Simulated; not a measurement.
# Run report: CdTe, single-point calculation

The run: single-point calculation of CdTe (F-43m, 2 atoms in the cell). Method and program: DFT, LDA, plane waves, PAW, no spin polarisation.

The structure derives from a Materials Project entry. Figures and captions count atoms from 1; the log counts them from 0 in places.

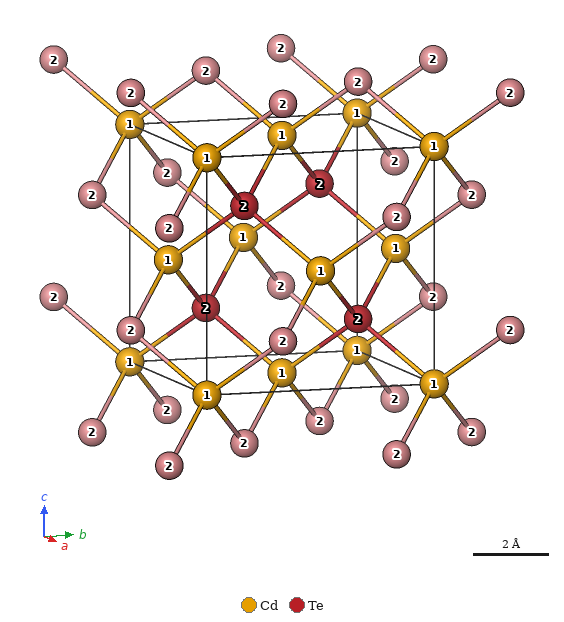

Fig. 1: The input geometry (ball-and-stick view of the cell 4 times as large as that of the calculation, set on its symmetry axes, seen slightly off an axis; neighbours outside the cell are drawn fainter; atoms are numbered from 1 in the order of the input). Near neighbours in the crystal (not all of them lie inside the picture): Cd has 4 Te at 2.78 Å; Te has 4 Cd at 2.78 Å.

The input:
```yaml
crystal:
  lattice:
    - [0.0, 3.2045940873, 3.2045940873]
    - [3.2045940873, 0.0, 3.2045940873]
    - [3.2045940873, 3.2045940873, 0.0]
  atoms:
    - { symbol: Cd, position: [0.0, 0.0, 0.0] }
    - { symbol: Te, position: [0.75, 0.75, 0.75] }
basis:
  ecutwfc: 420
kpoints:
  mp_grid: { grid: [10, 10, 10] }
hamiltonian:
  xc: lda
scf:
  occupations: { method: gaussian, width: 0.02 }
  mixing: { preconditioner: kerker, algorithm: broyden, beta: 0.7, ndim: 16 }
output:
  forces: true
  eigenvalues: true
  stress: true
```

Launch command:
```bash
dft run input.yaml --threads 4 --pin off --max-ram 8192MiB --backend cpu --events-out ev --progress --plain --runs-dir out
```

Log:
```
Engine: dft, x86_64-unknown-linux-gnu
Pseudopotentials: kind: paw
Pseudopotential: Cd, paw, valence charge 20, recommended cutoff 420 eV (normal), Cd.paw
Pseudopotential: Te, paw, valence charge 16, recommended cutoff 420 eV (normal), Te.paw
Functional definition: SPW92
  exchange = slater_x
  correlation = pw_c
Crystal: 2 atoms, lattice volume = 65.819 Å³
Basis set: ecut = 420 eV, 1243 PW (Γ)
Bands: 22, of which v1, the nominal top of the filled ones, is band 18 counted from 1 (17 counted from 0)
Symmetry: 24 space group operations
Space group: F-43m (ITA 216), of the structure as read, at distance tolerance 4.0e-5 Å
k-points: 47 of 1000 (time reversal used)
Non-local potential: Cd, projectors of the file, l = 0: 3, l = 1: 2, l = 2: 2, l = 3: 1
Non-local potential: Te, projectors of the file, l = 0: 2, l = 1: 2, l = 2: 2, l = 3: 2
PAW form: soft (Blöchl's): semilocal exchange-correlation on the pseudo side does not see the compensation charge
PAW frozen core: Cd, regenerated for the run's functional, and the local potential with it (the file was generated under x = pbe(κ = 0.804, μ = 0.2195149727645171), c = pbe(β = 0.06672455060314922))
PAW frozen core: Te, regenerated for the run's functional, and the local potential with it (the file was generated under x = pbe(κ = 0.804, μ = 0.2195149727645171), c = pbe(β = 0.06672455060314922))
PAW one-centre angular grid: Cd, 590 points (default); XC on 64 Gauss nodes
PAW one-centre angular grid: Te, 590 points (default); XC on 64 Gauss nodes
Initial density: superposition of atomic densities (neutral atoms: chi_scale 0, normalization atom), corrected by the library's trained network
Initial wavefunctions: pseudopotential atomic-orbital guess
Functional: x = slater, c = lda
SCF iter   1: F=—  HF=-14945.819340 eV  |F-HF|=—  |Δ(HF+E_count)|=         —  Δρ=6.60e-3  dr2=2.16e-2  ethr=1.77e-3  ⟨swp⟩=6.2  Hψ=4940  notcnv=0
SCF iter   2: F=—  HF=-14945.812475 eV  |F-HF|=—  |Δ(HF+E_count)|=   6.87e-3  Δρ=2.07e-3  dr2=3.10e-3  ethr=6.00e-5  ⟨swp⟩=3.0  Hψ=2444  notcnv=0  κ⁻¹=1.0e0(r=1)
SCF iter   3: F=—  HF=-14945.812001 eV  |F-HF|=—  |Δ(HF+E_count)|=   4.74e-4  Δρ=9.05e-4  dr2=9.13e-4  ethr=8.62e-6  ⟨swp⟩=2.0  Hψ=1144  notcnv=0  κ⁻¹=6.0e-2(r=2)
SCF iter   4: F=—  HF=-14945.811892 eV  |F-HF|=—  |Δ(HF+E_count)|=   1.09e-4  Δρ=3.02e-4  dr2=8.13e-5  ethr=2.54e-6  ⟨swp⟩=2.0  Hψ=1172  notcnv=0  κ⁻¹=1.8e-3(r=3)
SCF iter   5: F=—  HF=-14945.811915 eV  |F-HF|=—  |Δ(HF+E_count)|=   2.28e-5  Δρ=9.61e-5  dr2=1.23e-5  ethr=2.26e-7  ⟨swp⟩=2.0  Hψ=1173  notcnv=0  κ⁻¹=4.2e-4(r=4)
SCF iter   6: F=—  HF=-14945.811919 eV  |F-HF|=—  |Δ(HF+E_count)|=   4.20e-6  Δρ=5.70e-5  dr2=1.94e-6  ethr=3.42e-8  ⟨swp⟩=1.9  Hψ=1098  notcnv=0  κ⁻¹=7.9e-5(r=5)
SCF iter   7: F=—  HF=-14945.811919 eV  |F-HF|=—  |Δ(HF+E_count)|=   5.74e-7  Δρ=1.52e-5  dr2=1.31e-7  ethr=5.40e-9  ⟨swp⟩=2.0  Hψ=1426  notcnv=0  κ⁻¹=9.1e-7(r=6)
SCF iter   8: F=-14945.811919 eV  HF=-14945.811919 eV  |F-HF|=7.20e-9  |Δ(HF+E_count)|=   1.20e-8  Δρ=7.62e-6  dr2=3.22e-8  ethr=2.78e-10  ⟨swp⟩=5.3  Hψ=3701  notcnv=0
SCF 1 converged in 8 iterations: F = -14945.811919 eV  dr2 = 3.22e-8
  greatest PAW one-centre occupation: 1.000 electrons in one spin orbital (limit 2), on the Cd atom at site 0 (counted from 0), in its partial waves of l = 0
SCF converged after 8 iterations
Stability not checked: this state was not tested for a lower state beside it, because the mixer in use, unlike msr1, does not test its closes by its own steps (another_mixer; see scf.mixing.algorithm and scf.lower_state_search)
Free energy (F): -14945.811919 eV
Harris-Foulkes:  -14945.811919 eV  (|F-HF|=7.20e-9)
Internal energy: -14945.811919 eV  (E = F + TS)
E sigma→0 (E₀):  -14945.811919 eV
Fermi energy:    7.928868 eV
--- Per-component energies (eV) ---
  E_band       = -786.004573
  E_kinetic    = 687.573819
  E_local      = -5358.102688  (includes V_loc(G=0)·N_el)
  E_nonlocal   = -263.925098
  E_hartree    = 2699.657778
  E_xc         = -299.553654
  E_vxc        = -326.533353  (∫ρ·V_xc dr)
  E_paw        = -8457.660851  (= ΣΔE_a)
  E_vpaw       = -924.341906  (= ΣTr[D̂ρ^β])
  E_aug_tail   = -0.000223  (compensation charges beyond the density's cutoff)
  E_ewald      = -3955.246232
  E_core_change = 1.445230  (= ΣΔE_core)
  E_smearing   = -0.000000  (= −TS)
  E_closure    = 0.000000  (closes the sum)
  Σ components = -14945.811919   (vs F -14945.811919, Δ=0.00e0)
--- Forces (eV/Å), atoms counted from 1 ---
  atom   1  Cd    -0.00000000     0.00000000     0.00000000
  atom   2  Te     0.00000000    -0.00000000     0.00000000
  max |Σ_I F_I| component: 1.39e-16 eV/Å
--- Stress (GPa, compression-positive) ---
       -0.012128      -0.000000       0.000000
        0.000000      -0.012128       0.000000
       -0.000000       0.000000      -0.012128
  P = ⅓ Tr σ = -0.0121 GPa (-0.121 kbar)
--- Band table (eV; the first three rows and the last of 47) ---
  k-point 0: bands = ["-94.3547", "-55.4963", "-55.4963", "-55.4963", "-28.4297", "-28.4297", "-28.4297", "-28.4197", "-28.4197", "-3.8485", "-0.7635", "-0.7635", "-0.7635", "-0.4737", "-0.4737", "7.6220", "7.6220", "7.6220", "8.2350", "12.1371", "12.1371", "12.1371"]
  k-point 1: bands = ["-94.3547", "-55.4963", "-55.4963", "-55.4963", "-28.4298", "-28.4297", "-28.4297", "-28.4197", "-28.4197", "-3.8069", "-0.7554", "-0.7554", "-0.7350", "-0.4745", "-0.4745", "6.6244", "7.5230", "7.5230", "8.9976", "12.0779", "12.2868", "12.2868"]
  k-point 2: bands = ["-94.3547", "-55.4963", "-55.4963", "-55.4963", "-28.4298", "-28.4297", "-28.4297", "-28.4197", "-28.4197", "-3.6971", "-0.7352", "-0.7352", "-0.6397", "-0.4753", "-0.4753", "5.3472", "7.2891", "7.2891", "9.4611", "12.4498", "12.5934", "12.5934"]
  k-point 46: bands = ["-94.3547", "-55.4963", "-55.4963", "-55.4963", "-28.4300", "-28.4295", "-28.4291", "-28.4197", "-28.4193", "-3.2764", "-0.6225", "-0.6215", "-0.5165", "-0.4684", "0.1194", "3.1893", "5.1824", "5.2797", "11.6244", "11.6993", "13.6571", "14.1211"]
```

Results in brief:

- outcome: converged
- space group (tolerance 0.01 Å): F-43m (216)
- electrons treated: 36
- free energy: −14945.8119 eV
- Fermi energy: 7.929 eV
- gap on the k-point mesh: 0.61 eV
- pressure: −0.01 GPa
- largest force (length of the vector): under 0.001 eV/Å
- hardware: 4 threads of Intel Xeon @ 2.70GHz, 189 GiB of memory available, shared host
- wall time: 2.6 s (CPU time 8.5 s)
- peak memory: 0.44 GiB

Remarks:

Settings chosen away from the usual ones: scf.mixing.preconditioner set to kerker; scf.mixing.algorithm set to broyden; scf.mixing.beta set to 0.7; scf.mixing.ndim set to 16.
